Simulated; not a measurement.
# The crystal structure of AlN

AlN, hexagonal, space group P6₃/mmc (No. 194), with a = 3.276 Å and c = 4.101 Å. Cell and atoms were relaxed with LDA.

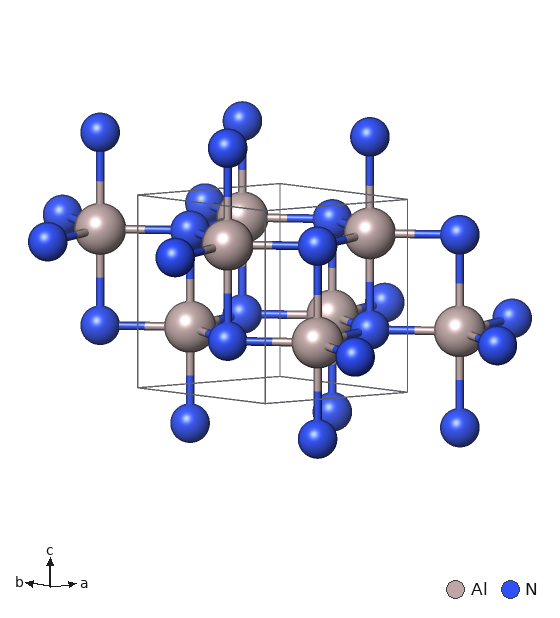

Thin lines mark the conventional cell. Atoms beyond the cell are drawn where they complete the neighbours of those inside.

Each Al has five N neighbours, three at 1.89 Å and two at 2.05 Å, at the corners of a distorted trigonal bipyramid. The AlN₅ trigonal bipyramids share edges and corners with one another. Each N is bound to five Al. The bonds link all atoms into one three-dimensional net.

With 2 formula units in a cell of 38.1 Å³ the density is 3.57 g/cm³. This is not the usual form of AlN, which has the space group P6₃mc.

Measured cost: 1.1 s on 4 threads of Arm Neoverse V1, shared host (cell relaxation, LDA, AlN, 4 atoms, k-mesh 9×9×8, cutoff 420 eV).
